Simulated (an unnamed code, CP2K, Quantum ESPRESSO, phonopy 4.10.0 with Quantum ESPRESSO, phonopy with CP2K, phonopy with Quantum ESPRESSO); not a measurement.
# Aluminum: vibrational entropy S against temperature, fitted and tested on a withheld row

System: Aluminum, 1 Al in the cell, space group Fm-3m. Cell as run: a = 2.838, b = 2.838, c = 2.838 Å, angles 60.0, 60.0, 60.0°, 1 atoms.

Method: DFT PBEsol, plane waves, GBRV ultrasoft pseudopotentials (phonopy 4.10.0 with Quantum ESPRESSO 7.5). Settings shared by all rows: X PBEsol, P GBRV ultrasoft, cutoff 40 Ry, smearing width 0.00735 Ry, 5×5×5 k-mesh, own relaxed cell on, 3×3×3 supercell, displacement 0.02 Å, n displaced cells 1. These are harmonic frequencies at zero temperature: anharmonic shifts and linewidths and thermal expansion are left out. The q mesh stands for a supercell only 8.5 Å across, so branches between the solved wavevectors are rough.

Harmonic thermodynamic functions per atom, summed by phonopy over a mesh off the zone centre; melting is ignored.

Results; the value marked ? is withheld:

```
temperature (K)  vibrational entropy S (J/mol-atom/K)
              0                                  0.00
             50                                  1.18
            100                                  6.45
            200                                 18.09
            300                                 26.88
            400                                 33.56
            500                                     ?
            600                                 43.32
            700                                 47.08
            800                                 50.36
            900                                 53.27
           1000                                 55.87
```

Fit the rows given and predict the vibrational entropy S at temperature = 500 K.

**Law.** At high temperature the harmonic entropy is S = 3R [ln(T/θ₀) + 1] + b/T², with kθ₀ the geometric mean of ħω, so S − 3R ln T is a straight line in 1/T² (3R = 24.943 J/(mol K), T in K). Only rows from 300 K up are used. In symbols, S − 3R ln T = c0 + c1 (10⁴/T²), with vibrational entropy S in J/mol-atom/K.

**Fit.** Least squares on 7 rows: the means are 0.0371096 for 10⁴/T² and -116.152 for S − 3R ln T; the sums about the means are Sxx = 0.00829651 and Sxy = 0.0854298. So c1 = Sxy/Sxx = 10.2971 and c0 = -116.152 − c1 × 0.0371096 = -116.534.

| temperature (K) | 10⁴/T² | S − 3R ln T | computed | fit | computed − fit |
| --- | --- | --- | --- | --- | --- |
| 300 | 0.11111 | -115.3917 | 26.88 | 26.882 | -0.002 |
| 400 | 0.0625 | -115.8875 | 33.56 | 33.557 | 0.003 |
| 600 | 0.027778 | -116.2412 | 43.32 | 43.313 | 0.007 |
| 700 | 0.020408 | -116.3262 | 47.08 | 47.082 | -0.002 |
| 800 | 0.015625 | -116.3769 | 50.36 | 50.364 | -0.004 |
| 900 | 0.012346 | -116.4049 | 53.27 | 53.268 | 0.002 |
| 1000 | 0.01 | -116.4329 | 55.87 | 55.872 | -0.002 |

The intercept is 3R (1 − ln θ₀), so θ₀ = exp(1 − c0/3R) = 291 K, or 202 cm⁻¹.

**Prediction.** At temperature = 500 K, 10⁴/T² = 0.04, the fit gives S − 3R ln T = -116.1221, so the law predicts 38.891 J/mol-atom/K. The computed value is 38.90 J/mol-atom/K, 0.009 above the prediction (under 0.1 % of it). The row lies between fitted rows, so this is an interpolation.

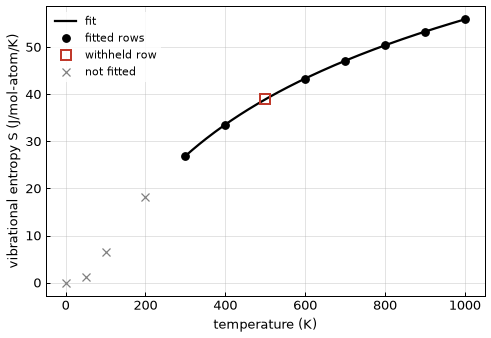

The rows, the fitted law and the withheld row.

Run time: 3.2 min on 4 threads of Arm Neoverse V2, shared host (Quantum ESPRESSO, forces on displaced supercells, PBEsol, Al, 1 atom in the unit cell, k-mesh 5×5×5, supercell 3×3×3).

[Host names and launcher messages were left out of these logs when they were recorded.]

[Logs are printed without paths, hosts, clocks, repeated set-up lines and the standing remarks that a program may print on its own settings, such as how far it seeks lower states.]

[Hosts, paths, dates, database ids (printed as entryN), source tags and the programs' standing remarks are cut or masked in the printed files.]
